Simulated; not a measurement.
**Single-point calculation, with input and output: Eu2GdSn3Hg3 (part 1 of 2)**

- system: Eu2GdSn3Hg3 (18 atoms in the cell)
- method: DFT PBEsol, scalar-relativistic, plane waves, PAW, spin-polarised

The structure derives from a Materials Project entry. It belongs to a series of runs on one base structure; here: search for the state of the open shells. Figures and captions count atoms from 1; the log counts them from 0 in places.

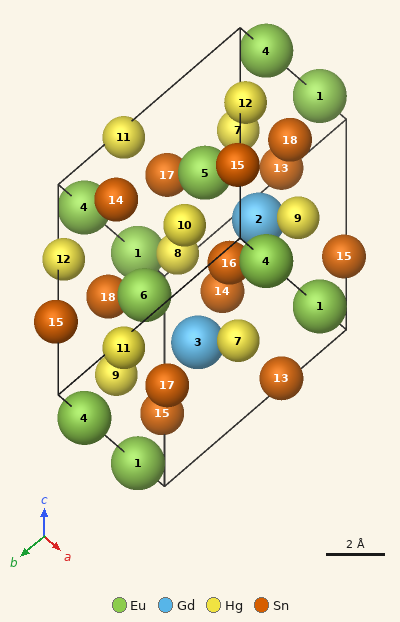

Fig. 1: The structure as given in the input (spheres-only view of the cell of the calculation, seen at an oblique angle; atoms are numbered from 1 in the order of the input). An atom can appear more than once, as a periodic image.

## Input file
```yaml
crystal:
  lattice:
    - [0.0, 0.0, 7.4602894868]
    - [7.3296914441, 4.2317993226, 0.0]
    - [-7.3296914391, 4.2317993311, 0.0]
  atoms:
    - { symbol: Eu, position: [0.7465231972, -0.0021998742, -0.0013963496], spin: 6.0 }
    - { symbol: Gd, position: [0.7515886152, 0.3362966772, 0.6664959373], spin: 7.0 }
    - { symbol: Gd, position: [0.7480074152, 0.6682711806, 0.3282134002], spin: 7.0 }
    - { symbol: Eu, position: [0.2481371918, 0.0008810159, -0.0004695353], spin: 6.0 }
    - { symbol: Eu, position: [0.2473749535, 0.3372072548, 0.669796835], spin: 6.0 }
    - { symbol: Eu, position: [0.2473245391, 0.670539456, 0.3364892188], spin: 6.0 }
    - { symbol: Hg, position: [0.5529500536, 0.3328713982, 1.0014501969] }
    - { symbol: Hg, position: [0.5569231746, 0.6682644466, 0.6678294151] }
    - { symbol: Hg, position: [0.5505668748, 0.0020826557, 0.3378861832] }
    - { symbol: Hg, position: [0.0523885043, 0.3351749708, 0.3337672958] }
    - { symbol: Hg, position: [0.0527893912, 0.6702358424, 1.0013349361] }
    - { symbol: Hg, position: [0.052220412, 0.0001919101, 0.6673516628] }
    - { symbol: Sn, position: [0.9674351751, 0.3375624695, 1.0062309352] }
    - { symbol: Sn, position: [0.9681351018, 0.662326363, 0.6629737174] }
    - { symbol: Sn, position: [0.9716228684, -0.0041312799, 0.3324921683] }
    - { symbol: Sn, position: [0.4680438712, 0.3316903129, 0.3341624435] }
    - { symbol: Sn, position: [0.4656303052, 0.6726492512, 1.0042812719] }
    - { symbol: Sn, position: [0.4625932517, -0.004780227, 0.6651769635] }
basis:
  ecutwfc: 420
kpoints:
  mp_grid: { grid: [1, 1, 1], shift: [0.0, 0.0, 0.0] }
hamiltonian:
  xc: pbesol
scf:
  occupations: { method: gaussian, width: 0.05 }
output:
  forces: true
  stress: true
  eigenvalues: true
  populations: true
  hubbard: { sites: [{ species: Eu, l: f }, { species: Gd, l: f }] }
magnetization:
  spin_polarized: true
```

Machine: 8 threads of Arm Neoverse V1, 24 GiB of memory available, shared host.

Launched with:
```bash
dft run input.yaml --threads 8 --pin off --max-ram 14336MiB --backend cpu --events-out ev --progress --plain --runs-dir out
```

## The program's output
```
Warning: where an SCF of this run starts from atoms to list the orders of its open shells, Eu (sites 0, 3, 4, 5, from 0) starts with 6.32 μB on its 4f shell, in the place of the 6.00 μB that the deck gives it: an open f shell starts with all that it can hold by Hund's first rule. To start from spheres of the given moment, type scf.initial_density.shell_occupations: []
Eu: projections on atomic orbitals take those of the free atom [Kr 4d10] 4f7 5s2 5p6 5d0 6s2, of charge +0.00 (hamiltonian.pseudopotentials.projection_atoms); the dataset's partial waves leave at most 1.0e-3 of an orbital's norm unspanned inside its sphere
Gd: projections on atomic orbitals take those of the free atom [Kr 4d10] 4f7 5s2 5p6 5d1 6s2, of charge +0.00 (hamiltonian.pseudopotentials.projection_atoms); the dataset's partial waves leave at most 2.5e-4 of an orbital's norm unspanned inside its sphere
Engine: dft, aarch64-unknown-linux-gnu
Pseudopotentials: kind: paw
Pseudopotential: Eu, paw, valence charge 17, recommended cutoff 420 eV (normal), Eu.paw
Pseudopotential: Gd, paw, valence charge 18, recommended cutoff 420 eV (normal), Gd.paw
Pseudopotential: Hg, paw, valence charge 20, recommended cutoff 420 eV (normal), Hg.paw
Pseudopotential: Sn, paw, valence charge 14, recommended cutoff 420 eV (normal), Sn.paw
Functional definition: PBEsol
  exchange = pbesol_x
  correlation = pbesol_c
Crystal: 18 atoms, lattice volume = 462.803 Å³
Basis set: ecut = 420 eV, 9019 PW (Γ), exchange–correlation on 100×120×120 points (8 copies of the dense FFT grid, shifted against one another)
Bands: 208, of which v1, the nominal top of the filled ones, is band 154 counted from 1 (153 counted from 0)
Symmetry: 1 space group operations
Space group: P1 (ITA 1), of the structure as read, at distance tolerance 7.7e-5 Å
Magnetic group: BNS 1.1 (UNI 1), of the structure as read, at distance tolerance 7.7e-5 Å
k-points: 1
Non-local potential: Eu, projectors of the file, l = 0: 3, l = 1: 2, l = 2: 2, l = 3: 3
Non-local potential: Gd, projectors of the file, l = 0: 3, l = 1: 2, l = 2: 2, l = 3: 3
Non-local potential: Hg, projectors of the file, l = 0: 3, l = 1: 2, l = 2: 2, l = 3: 1
Non-local potential: Sn, projectors of the file, l = 0: 2, l = 1: 2, l = 2: 2, l = 3: 2
PAW form: soft (Blöchl's): semilocal exchange-correlation on the pseudo side does not see the compensation charge
PAW frozen core: Eu, regenerated for the run's functional, and the local potential with it (the file was generated under x = pbe(κ = 0.804, μ = 0.2195149727645171), c = pbe(β = 0.06672455060314922))
PAW frozen core: Gd, regenerated for the run's functional, and the local potential with it (the file was generated under x = pbe(κ = 0.804, μ = 0.2195149727645171), c = pbe(β = 0.06672455060314922))
PAW frozen core: Hg, regenerated for the run's functional, and the local potential with it (the file was generated under x = pbe(κ = 0.804, μ = 0.2195149727645171), c = pbe(β = 0.06672455060314922))
PAW frozen core: Sn, regenerated for the run's functional, and the local potential with it (the file was generated under x = pbe(κ = 0.804, μ = 0.2195149727645171), c = pbe(β = 0.06672455060314922))
PAW one-centre angular grid: Eu, 590 points (default); XC on 64 Gauss nodes
PAW one-centre angular grid: Gd, 590 points (default); XC on 64 Gauss nodes
PAW one-centre angular grid: Hg, 590 points (default); XC on 64 Gauss nodes
PAW one-centre angular grid: Sn, 590 points (default); XC on 64 Gauss nodes
Initial density: superposition of atomic densities (chi_scale 0.1, normalization cell, long waves kept (reshape's long-wave potential 0.07 eV rms))
Starting moments: Σ|m| = 38 μB on 6 of 18 sites
Initial wavefunctions: pseudopotential atomic-orbital guess
Functional: x = pbesol(κ = 0.804, μ = 0.12345679012345678), c = pbesol(β = 0.046)
SCF iter   1: F=—  HF=-170839.555226 eV  |F-HF|=—  |Δ(HF+E_count)|=         —  Δρ=4.51e-2 (↑4.51e-2 ↓3.89e-2)  dr2=9.80e1  dr2_m=1.22e0  M=41.573 μB ∫|m|=42.039 μB  β_m=0.30  ethr=3.10e-3  ⟨swp⟩=6.0  Hψ=1503  notcnv=0
Mixer restart at iter 1: flushing history
preconditioner: auto → Resta (q_TF=auto, 2.549 Å⁻¹)  ε∞=5.3  [insulator: Δε(μ)=0.074 eV  Ē_g=13.127 eV  σ=0.050 eV  W_gap=0.68  n_scr=132 (ndim 8)  ℏωp=27.2 eV  f_vac=0.000  D(μ)=28.43/eV (n_scr^D=276)  ε∞_Penn≈5.3]
spin=Collinear: Resta preconditioning applied to the charge; magnetization (m = ρ↑ − ρ↓) channel mixes plain (no charge-response kernel on spin).
SCF iter   2: F=—  HF=-170828.617625 eV  |F-HF|=—  |Δ(HF+E_count)|=    1.09e1  Δρ=2.04e-2 (↑2.04e-2 ↓1.61e-2)  dr2=6.60e0  dr2_m=6.68e-1  M=41.270 μB ∫|m|=42.174 μB  β_m=0.34  ethr=3.10e-3  ⟨swp⟩=3.5  Hψ=855  notcnv=0  defer=59
SCF iter   3: F=—  HF=-170828.181694 eV  |F-HF|=—  |Δ(HF+E_count)|=   4.36e-1  Δρ=1.19e-2 (↑1.19e-2 ↓8.30e-3)  dr2=1.24e0  dr2_m=2.73e-1  M=41.522 μB ∫|m|=42.368 μB  β_m=0.44  ethr=2.14e-3  ⟨swp⟩=3.0  Hψ=677  notcnv=0  defer=57
SCF iter   4: F=—  HF=-170828.784719 eV  |F-HF|=—  |Δ(HF+E_count)|=   6.03e-1  Δρ=8.05e-3 (↑8.05e-3 ↓4.44e-3)  dr2=2.67e-1  dr2_m=1.08e-1  M=42.067 μB ∫|m|=42.688 μB  β_m=0.72  ethr=4.03e-4  ⟨swp⟩=4.0  Hψ=782  notcnv=0  defer=61
SCF iter   5: F=—  HF=-170829.621524 eV  |F-HF|=—  |Δ(HF+E_count)|=   8.37e-1  Δρ=3.49e-3 (↑3.16e-3 ↓3.49e-3)  dr2=2.16e-1  dr2_m=2.27e-2  M=43.045 μB ∫|m|=43.464 μB  β_m=0.86  ethr=8.68e-5  ⟨swp⟩=4.0  Hψ=777  notcnv=0  defer=61
SCF iter   6: F=—  HF=-170829.922278 eV  |F-HF|=—  |Δ(HF+E_count)|=   3.01e-1  Δρ=3.58e-3 (↑3.58e-3 ↓1.96e-3)  dr2=1.24e-1  dr2_m=1.49e-2  M=43.866 μB ∫|m|=44.238 μB  β_m=0.83  ethr=7.02e-5  ⟨swp⟩=6.0  Hψ=800  notcnv=0  defer=62
SCF iter   7: F=—  HF=-170829.938210 eV  |F-HF|=—  |Δ(HF+E_count)|=   1.59e-2  Δρ=2.87e-3 (↑2.87e-3 ↓7.96e-4)  dr2=3.40e-2  dr2_m=9.73e-3  M=43.971 μB ∫|m|=44.396 μB  β_m=0.74  ethr=4.02e-5  ⟨swp⟩=3.0  Hψ=782  notcnv=0  defer=63
SCF iter   8: F=—  HF=-170829.948727 eV  |F-HF|=—  |Δ(HF+E_count)|=   1.05e-2  Δρ=4.42e-4 (↑4.17e-4 ↓4.42e-4)  dr2=1.65e-3  dr2_m=4.04e-4  M=43.961 μB ∫|m|=44.360 μB  β_m=0.79  ethr=1.10e-5  ⟨swp⟩=2.5  Hψ=754  notcnv=0  defer=63
SCF iter   9: F=—  HF=-170829.949647 eV  |F-HF|=—  |Δ(HF+E_count)|=   9.19e-4  Δρ=2.26e-4 (↑1.69e-4 ↓2.26e-4)  dr2=3.45e-4  dr2_m=1.03e-4  M=43.976 μB ∫|m|=44.377 μB  β_m=0.89  ethr=5.36e-7  ⟨swp⟩=2.0  Hψ=715  notcnv=0  defer=63
SCF iter  10: F=—  HF=-170829.950155 eV  |F-HF|=—  |Δ(HF+E_count)|=   5.08e-4  Δρ=1.11e-4 (↑1.11e-4 ↓9.80e-5)  dr2=2.59e-4  dr2_m=1.49e-5  M=43.986 μB ∫|m|=44.394 μB  β_m=0.77  ethr=1.12e-7  ⟨swp⟩=2.0  Hψ=717  notcnv=0  defer=63
SCF iter  11: F=—  HF=-170829.950150 eV  |F-HF|=—  |Δ(HF+E_count)|=   4.78e-6  Δρ=6.07e-5 (↑6.07e-5 ↓4.55e-5)  dr2=4.10e-5  dr2_m=5.74e-6  M=43.988 μB ∫|m|=44.398 μB  β_m=0.72  ethr=8.41e-8  ⟨swp⟩=2.0  Hψ=688  notcnv=0  defer=63
SCF iter  12: F=—  HF=-170829.949662 eV  |F-HF|=—  |Δ(HF+E_count)|=   4.88e-4  Δρ=3.57e-5 (↑3.57e-5 ↓2.91e-5)  dr2=9.68e-6  dr2_m=2.40e-6  M=43.989 μB ∫|m|=44.399 μB  β_m=0.86  ethr=1.33e-8  ⟨swp⟩=2.0  Hψ=676  notcnv=0  defer=63
SCF iter  13: F=—  HF=-170939.312929 eV  |F-HF|=—  |Δ(HF+E_count)|=         —  Δρ=5.70e-1 (↑5.70e-1 ↓5.50e-1)  dr2=1.48e0  dr2_m=1.33e3  M=-11.684 μB ∫|m|=41.331 μB  β_m=1.00  ethr=3.14e-9  ⟨swp⟩=2.5  Hψ=679  notcnv=0  defer=63
Mixer restart at iter 13: flushing history
SCF iter  14: F=—  HF=-170833.175129 eV  |F-HF|=—  |Δ(HF+E_count)|=    1.06e2  Δρ=5.02e-2 (↑6.51e-3 ↓5.02e-2)  dr2=8.00e0  dr2_m=3.19e0  M=-13.589 μB ∫|m|=42.772 μB  β_m=0.86  ethr=1.62e-5  ⟨swp⟩=5.0  Hψ=1391  notcnv=0  defer=63
SCF iter  15: F=—  HF=-170833.018892 eV  |F-HF|=—  |Δ(HF+E_count)|=   1.56e-1  Δρ=4.12e-2 (↑7.47e-3 ↓4.12e-2)  dr2=1.04e1  dr2_m=1.62e0  M=-11.224 μB ∫|m|=42.607 μB  β_m=0.68  ethr=1.62e-5  ⟨swp⟩=8.0  Hψ=1500  notcnv=0  defer=63
SCF iter  16: F=—  HF=-170830.701296 eV  |F-HF|=—  |Δ(HF+E_count)|=    2.32e0  Δρ=1.50e-2 (↑2.62e-3 ↓1.50e-2)  dr2=9.42e-1  dr2_m=2.17e-1  M=-13.238 μB ∫|m|=42.505 μB  β_m=0.50  ethr=1.62e-5  ⟨swp⟩=7.0  Hψ=1680  notcnv=0  defer=65
SCF iter  17: F=—  HF=-170829.712889 eV  |F-HF|=—  |Δ(HF+E_count)|=   9.88e-1  Δρ=4.70e-3 (↑2.47e-3 ↓4.70e-3)  dr2=9.23e-2  dr2_m=3.24e-2  M=-13.457 μB ∫|m|=42.483 μB  β_m=0.75  ethr=1.62e-5  ⟨swp⟩=5.5  Hψ=908  notcnv=0  defer=66
SCF iter  18: F=—  HF=-170829.595985 eV  |F-HF|=—  |Δ(HF+E_count)|=   1.17e-1  Δρ=2.60e-3 (↑1.45e-3 ↓2.60e-3)  dr2=3.49e-2  dr2_m=1.27e-2  M=-13.792 μB ∫|m|=42.574 μB  β_m=0.87  ethr=1.62e-5  ⟨swp⟩=5.5  Hψ=796  notcnv=0  defer=66
SCF iter  19: F=—  HF=-170829.616482 eV  |F-HF|=—  |Δ(HF+E_count)|=   2.05e-2  Δρ=1.53e-3 (↑9.49e-4 ↓1.53e-3)  dr2=1.50e-2  dr2_m=4.33e-3  M=-14.183 μB ∫|m|=42.630 μB  β_m=0.74  ethr=1.13e-5  ⟨swp⟩=4.5  Hψ=775  notcnv=0  defer=66
SCF iter  20: F=—  HF=-170829.618518 eV  |F-HF|=—  |Δ(HF+E_count)|=         —  Δρ=1.00e-3 (↑8.05e-4 ↓1.00e-3)  dr2=4.85e-3  dr2_m=2.75e-3  M=-14.347 μB ∫|m|=42.645 μB  ethr=4.86e-6  ⟨swp⟩=4.0  Hψ=724  notcnv=0  defer=66
Mixer restart at iter 20: flushing history
SCF iter  21: F=—  HF=-170829.949673 eV  |F-HF|=—  |Δ(HF+E_count)|=         —  Δρ=1.82e-5 (↑1.82e-5 ↓1.63e-5)  dr2=4.13e-6  dr2_m=5.33e-7  M=43.989 μB ∫|m|=44.399 μB  β_m=0.74  ethr=3.14e-9  ⟨swp⟩=3.5  Hψ=1065  notcnv=0  defer=63
SCF iter  22: F=—  HF=-170829.949675 eV  |F-HF|=—  |Δ(HF+E_count)|=   1.03e-6  Δρ=1.77e-5 (↑1.77e-5 ↓1.28e-5)  dr2=4.72e-6  dr2_m=2.90e-7  M=43.989 μB ∫|m|=44.399 μB  β_m=0.56  ethr=1.34e-9  ⟨swp⟩=2.0  Hψ=742  notcnv=0  defer=63
SCF iter  23: F=—  HF=-170829.949674 eV  |F-HF|=—  |Δ(HF+E_count)|=   9.76e-7  Δρ=7.02e-6 (↑2.21e-6 ↓7.02e-6)  dr2=2.42e-7  dr2_m=5.45e-8  M=43.989 μB ∫|m|=44.399 μB  β_m=0.78  ethr=1.34e-9  ⟨swp⟩=2.0  Hψ=677  notcnv=0  defer=63
SCF iter  24: F=—  HF=-170829.949674 eV  |F-HF|=—  |Δ(HF+E_count)|=   2.81e-7  Δρ=5.29e-6 (↑1.64e-6 ↓5.29e-6)  dr2=1.16e-7  dr2_m=3.32e-8  M=43.989 μB ∫|m|=44.399 μB  β_m=0.89  ethr=7.85e-11  ⟨swp⟩=2.0  Hψ=677  notcnv=0  defer=63
SCF iter  25: F=—  HF=-170829.949674 eV  |F-HF|=—  |Δ(HF+E_count)|=   3.33e-7  Δρ=3.66e-6 (↑3.66e-6 ↓2.99e-6)  dr2=2.31e-7  dr2_m=1.24e-8  M=43.989 μB ∫|m|=44.399 μB  β_m=0.68  ethr=3.76e-11  ⟨swp⟩=2.5  Hψ=714  notcnv=0  defer=63
SCF iter  26: F=—  HF=-170829.949674 eV  |F-HF|=—  |Δ(HF+E_count)|=   5.01e-8  Δρ=1.37e-6 (↑8.01e-7 ↓1.37e-6)  dr2=1.08e-8  dr2_m=2.77e-9  M=43.989 μB ∫|m|=44.399 μB  β_m=0.84  ethr=3.76e-11  ⟨swp⟩=2.0  Hψ=678  notcnv=0  defer=63
SCF iter  27: F=-170829.949674 eV  HF=-170829.949674 eV  |F-HF|=5.14e-8  |Δ(HF+E_count)|=   1.57e-8  Δρ=2.39e-6 (↑8.62e-7 ↓2.39e-6)  dr2=4.89e-8  dr2_m=6.26e-9  M=43.989 μB ∫|m|=44.399 μB  ethr=3.51e-12  ⟨swp⟩=12.5  Hψ=2552  notcnv=0
SCF 1 converged in 27 iterations: F = -170829.949674 eV  dr2 = 4.89e-8
  greatest PAW one-centre occupation: 1.000 electrons in one spin orbital (limit 2), on the Eu atom at site 0 (counted from 0), in its partial waves of l = 0
SCF converged after 27 iterations
Magnetization: 43.9891 μB (175.9945 up, 132.0055 down)
Absolute magnetization: 44.4248 μB (∫|ρ↑−ρ↓|, with the PAW one-centre terms)
Spin contamination: 0.3761 ħ² per cell (⟨S²⟩ above its minimum at these occupations)
Per-site moments (μB) at R_I (Å): [(6.8689960392337275, 1.2919166762943617), (7.047894595322913, 1.302583715854238), (7.056363050165408, 1.2996727272676007), (6.885863941645023, 1.304319250768364), (6.880895562886291, 1.305518720156159), (6.874799021244521, 1.299971450768145), (0.02477578444220609, 1.1926180522049883), (0.02338784941850953, 1.1823259627766205), (0.023942842159716746, 1.1848285404451984), (0.026243310538152122, 1.1747365876266151), (0.027092689029394722, 1.1735162699670614), (0.02741732557743248, 1.1877846815869173), (-0.0020228000443598296, 1.1770958101741513), (0.0001157856068700828, 1.1747365876266151), (-0.0035611066195641284, 1.1735162699670614), (-0.0020049805513610995, 1.1848285404451984), (0.0005008486060642777, 1.1866253285059003), (-0.004821258298356392, 1.1823259627766205)]
Free energy (F): -170829.949674 eV
Harris-Foulkes:  -170829.949674 eV  (|F-HF|=5.14e-8)
Internal energy: -170829.925979 eV  (E = F + TS)
E sigma→0 (E₀):  -170829.937827 eV
Entropy (-TS):   -0.023695 eV (-1.316 meV/atom)
Fermi energy:    14.018586 eV
--- Per-component energies (eV) ---
  E_band       = -2642.884697
  E_kinetic    = 6990.881341
  E_local      = -32352.382896  (includes V_loc(G=0)·N_el)
  E_nonlocal   = 2745.663978
  E_hartree    = 14675.560401
  E_xc         = -4779.577888
  E_vxc        = -3496.376784  (∫ρ·V_xc dr)
  E_paw        = -121025.798767  (= ΣΔE_a)
  E_vpaw       = -5881.795381  (= ΣTr[D̂ρ^β])
  E_aug_tail   = 0.005321  (compensation charges beyond the density's cutoff)
  E_ewald      = -37091.628081
  E_core_change = 7.350612  (= ΣΔE_core)
  E_smearing   = -0.023695  (= −TS)
  E_closure    = 0.000000  (closes the sum)
  Σ components = -170829.949674   (vs F -170829.949674, Δ=0.00e0)
```

The PBEsol single point behind this (18 atoms in its input) needed 12 s on 8 threads of Arm Neoverse V1. The machine was shared with other jobs. The program was a development build.
